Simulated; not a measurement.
**Bands by layer and vacuum level of bilayer MgAl2S4**

Wanted: the bands by layer, the work function or ionisation potential, and valence spectra of bilayer MgAl2S4.

Method: DFT, PBEsol, plane-wave PAW, default files, scalar-relativistic, in the first sound run; inputs show where later runs differ.

**1. Starting point**

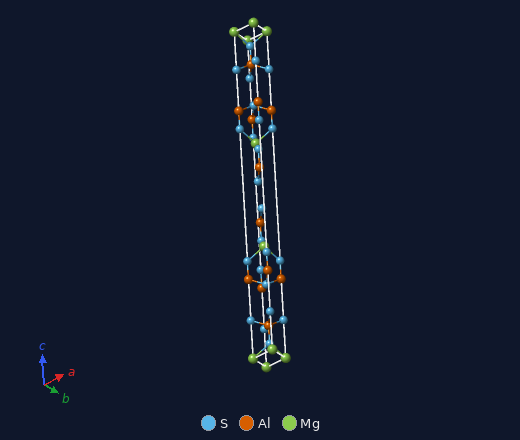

Start, viewed from a free direction; sulfur blue, aluminium orange, magnesium green. This picture shows the conventional cell, with its axes. Bonds to atoms that aren't drawn are left out. Some periodic images of atoms are drawn too.

**2. The crystal that the slab is cut from**

The crystal itself, as given and without relaxation, is the reference for what the surface changes.

File input.yaml:

```yaml
crystal:
  lattice:
    - [1.8576159299, 1.0724950572, 12.9611386136]
    - [-1.8576159299, 1.0724950572, 12.9611386136]
    - [0.0, -2.1449901144, 12.9611386136]
  atoms:
    - { symbol: S, position: [0.702187, 0.702187, 0.702187] }
    - { symbol: S, position: [0.297813, 0.297813, 0.297813] }
    - { symbol: S, position: [0.883776, 0.883776, 0.883776] }
    - { symbol: S, position: [0.116224, 0.116224, 0.116224] }
    - { symbol: Al, position: [0.758004, 0.758004, 0.758004] }
    - { symbol: Al, position: [0.241996, 0.241996, 0.241996] }
    - { symbol: Mg, position: [0.0, 0.0, 0.0] }
kpoints:
  mp_grid: { grid: [8, 8, 8] }
scf:
  occupations: { method: fermi_dirac, width: 0.02 }
  n_extra_bands: 4
hamiltonian:
  xc: pbesol
  pseudopotentials: { kind: paw }
output:
  forces: true
  stress: true
```

Command:

```bash
$ dft run input.yaml --threads 4 --pin off --max-ram 12288MiB --backend cpu --events-out ev --progress --plain --runs-dir out
```

Numbers of over 12 decimals in the logs are rounded to 6 here.

The log of the run:

```text
basis.fft_grid_basis auto: the FFT boxes are laid along the combinations [[1, 0, -1], [0, 1, -1], [0, 0, 1]] of the cell's own vectors, 3.715, 3.715 and 13.137 Å long. The dense box has 25×25×90 points. Along the cell's own vectors, as sized, it would have 90×90×90, 12.96 times as many. Of the 12 symmetry operations that the crystal satisfies within crystal.symmetry.tolerance (time reversal apart; of a slab, those th [...]
scf.n_extra_bands = 4 over 20 filled bands (N_el = 40.0): the run solves 24 bands
Engine: dft, x86_64-unknown-linux-gnu
Pseudopotentials: kind: paw
Pseudopotential: S, paw, valence charge 6, recommended cutoff 420 eV (normal), S.paw
Pseudopotential: Al, paw, valence charge 3, recommended cutoff 420 eV (normal), Al.paw
Pseudopotential: Mg, paw, valence charge 10, recommended cutoff 420 eV (normal), Mg.paw
Functional definition: PBEsol
  exchange = pbesol_x
  correlation = pbesol_c
Crystal: 7 atoms, lattice volume = 154.934 Å³
Basis set: ecut = 420 eV, 3049 PW (Γ), FFT grids on a1−a3, a2−a3, a3, exchange–correlation on 50×50×180 points (8 copies of the dense FFT grid, shifted against one another)
Bands: 24, of which v1, the nominal top of the filled ones, is band 20 counted from 1 (19 counted from 0)
Symmetry: 12 space group operations
Space group: R-3m (ITA 166), of the structure as read, at distance tolerance 5.4e-5 Å
k-points: 65 of 512
Non-local potential: S, projectors of the file, l = 0: 2, l = 1: 2, l = 2: 2
Non-local potential: Al, projectors of the file, l = 0: 2, l = 1: 2, l = 2: 1
Non-local potential: Mg, projectors of the file, l = 0: 3, l = 1: 2, l = 2: 1
PAW form: soft (Blöchl's): semilocal exchange-correlation on the pseudo side does not see the compensation charge
PAW frozen core: S, regenerated for the run's functional, and the local potential with it (the file was generated under x = pbe(κ = 0.804, μ = 0.219515), c = pbe(β = 0.066725))
PAW frozen core: Al, regenerated for the run's functional, and the local potential with it (the file was generated under x = pbe(κ = 0.804, μ = 0.219515), c = pbe(β = 0.066725))
PAW frozen core: Mg, regenerated for the run's functional, and the local potential with it (the file was generated under x = pbe(κ = 0.804, μ = 0.219515), c = pbe(β = 0.066725))
PAW one-centre angular grid: S, 110 points (default); XC on 64 Gauss nodes
PAW one-centre angular grid: Al, 110 points (default); XC on 64 Gauss nodes
PAW one-centre angular grid: Mg, 110 points (default); XC on 64 Gauss nodes
Initial density: superposition of atomic densities (neutral atoms: chi_scale 0, normalization atom), corrected by the library's trained network
Initial wavefunctions: pseudopotential atomic-orbital guess
Functional: x = pbesol(κ = 0.804, μ = 0.123457), c = pbesol(β = 0.046)
SCF iter   1: F=—  HF=-6508.915162 eV  |F-HF|=—  |Δ(HF+E_count)|=         —  Δρ=3.49e-3  dr2=3.24e-2  ethr=1.77e-3  ⟨swp⟩=7.3  Hψ=8492  notcnv=0
preconditioner: auto → Resta (q_TF=auto, 2.177 Å⁻¹)  ε∞=4.6  [insulator: Δε(μ)=1.791 eV  Ē_g=8.869 eV  σ=0.020 eV  W_gap=1.00  n_scr=32 (ndim 8)  ℏωp=16.9 eV  f_vac=0.067  D(μ)=0.00/eV (n_scr^D=0)  ε∞_Penn≈4.6]
SCF iter   2: F=—  HF=-6508.907413 eV  |F-HF|=—  |Δ(HF+E_count)|=   7.75e-3  Δρ=1.59e-3  dr2=6.29e-3  ethr=8.11e-5  ⟨swp⟩=2.8  Hψ=3159  notcnv=0
SCF iter   3: F=—  HF=-6508.906279 eV  |F-HF|=—  |Δ(HF+E_count)|=   1.13e-3  Δρ=3.59e-4  dr2=3.11e-4  ethr=1.57e-5  ⟨swp⟩=2.0  Hψ=2620  notcnv=0
SCF iter   4: F=—  HF=-6508.906369 eV  |F-HF|=—  |Δ(HF+E_count)|=   8.96e-5  Δρ=9.77e-5  dr2=2.45e-5  ethr=7.77e-7  ⟨swp⟩=2.5  Hψ=2686  notcnv=0
SCF iter   5: F=—  HF=-6508.906263 eV  |F-HF|=—  |Δ(HF+E_count)|=   1.06e-4  Δρ=3.24e-5  dr2=2.85e-6  ethr=6.12e-8  ⟨swp⟩=2.0  Hψ=2381  notcnv=0
SCF iter   6: F=—  HF=-6508.906270 eV  |F-HF|=—  |Δ(HF+E_count)|=   7.75e-6  Δρ=1.04e-5  dr2=3.51e-7  ethr=7.13e-9  ⟨swp⟩=2.0  Hψ=2528  notcnv=0
SCF iter   7: F=-6508.906271 eV  HF=-6508.906271 eV  |F-HF|=1.06e-7  |Δ(HF+E_count)|=   6.95e-7  Δρ=3.87e-6  dr2=6.51e-8  ethr=2.50e-10  ⟨swp⟩=4.9  Hψ=5685  notcnv=0
SCF 1 converged in 7 iterations: F = -6508.906271 eV  dr2 = 6.51e-8
  greatest PAW one-centre occupation: 1.000 electrons in one spin orbital (limit 2), on the Mg atom at site 6 (counted from 0), in its partial waves of l = 0
SCF converged after 7 iterations
Free energy (F): -6508.906271 eV
Harris-Foulkes:  -6508.906271 eV  (|F-HF|=1.06e-7)
Internal energy: -6508.906271 eV  (E = F + TS)
E sigma→0 (E₀):  -6508.906271 eV
Fermi energy:    5.230331 eV
--- Per-component energies (eV) ---
  E_band       = -394.939876
  E_kinetic    = 551.422187
  E_local      = -3559.952699  (includes V_loc(G=0)·N_el)
  E_nonlocal   = 229.739834
  E_hartree    = 1442.110993
  E_xc         = -492.997052
  E_vxc        = -446.379298  (∫ρ·V_xc dr)
  E_paw        = -3527.468830  (= ΣΔE_a)
  E_vpaw       = -53.999966  (= ΣTr[D̂ρ^β])
  E_aug_tail   = 0.000001  (compensation charges beyond the density's cutoff)
  E_ewald      = -1152.105642
  E_core_change = 0.344938  (= ΣΔE_core)
  E_smearing   = -0.000000  (= −TS)
  E_closure    = -0.000000  (closes the sum)
  Σ components = -6508.906271   (vs F -6508.906271, Δ=0.00e0)
--- Forces (eV/Å), atoms counted from 1 ---
  atom   1  S      0.00000000    -0.00000000    -0.05529534
  atom   2  S      0.00000000     0.00000000     0.05529534
  atom   3  S      0.00000000    -0.00000000     0.08088594
  atom   4  S      0.00000000     0.00000000    -0.08088594
  atom   5  Al     0.00000000    -0.00000000    -0.02013060
  atom   6  Al     0.00000000     0.00000000     0.02013060
  atom   7  Mg     0.00000000    -0.00000000     0.00000000
  max |Σ_I F_I| component: 2.78e-17 eV/Å
--- Stress (GPa, compression-positive) ---
       -1.741250       0.000000       0.000000
        0.000000      -1.741250       0.000000
        0.000000       0.000000      -1.302452
  P = ⅓ Tr σ = -1.5950 GPa (-15.950 kbar)
```

It took 3.5 s on 4 threads of Intel Xeon Platinum 8375C at 2.90GHz (Ice Lake), shared host; peak memory 0.6 GiB; 13 s of CPU time.

Numbers from this step:

```yaml
free_energy: -6508.9063 eV
fermi_energy: 5.230 eV
gap_by_band_count: 1.904 eV
symmetry_operations: 12
pressure: -1.595 GPa
```

At -1.6 GPa the cell is away from the equilibrium volume of this level: left free, it would shrink.

(Continued in part 2 of 4.)

[Logs are printed without paths, hosts, clocks, repeated set-up lines and the standing remarks that a program may print on its own settings, such as how far it seeks lower states.]

[Hosts, paths, dates, database ids (printed as entryN), source tags and the programs' standing remarks are cut or masked in the printed files.]

[Maps of the electrostatic potential energy from the program leave out the sawtooth potential of an applied field or a dipole correction, so their vacuum need not be flat; work functions include it.]
